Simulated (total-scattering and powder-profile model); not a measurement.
# BaTiO₃: G(r) from the crystal structure

BaTiO₃, cubic, space group Pm3̄m (No. 221); a = 4.006 Å. The reduced pair distribution function G(r) below was computed from this structure for X-rays, with data up to Q = 18 Å⁻¹.

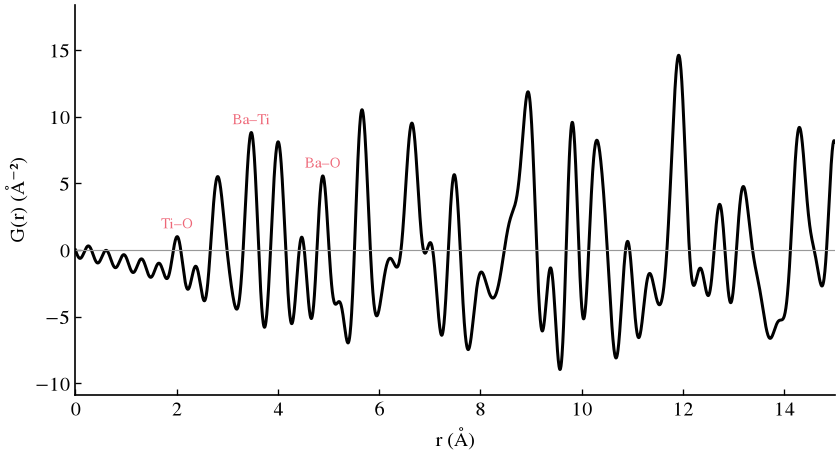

Ti–O pairs make the first peak, at 2.01 Å. In the structure Ti has six O neighbours at 2.00 Å. Next come Ba–O pairs at 2.83 Å and O–O pairs at 2.83 Å. With X-rays a pair counts by the product of its electrons: Ba–Ba weighs 49 times as much as O–O. Below the first distance there are no pairs, so G(r) falls along −4πρ₀r, here with ρ₀ = 0.078 atoms/Å³; the ripples on that line and between the peaks come from the cut at Q = 18 Å⁻¹.
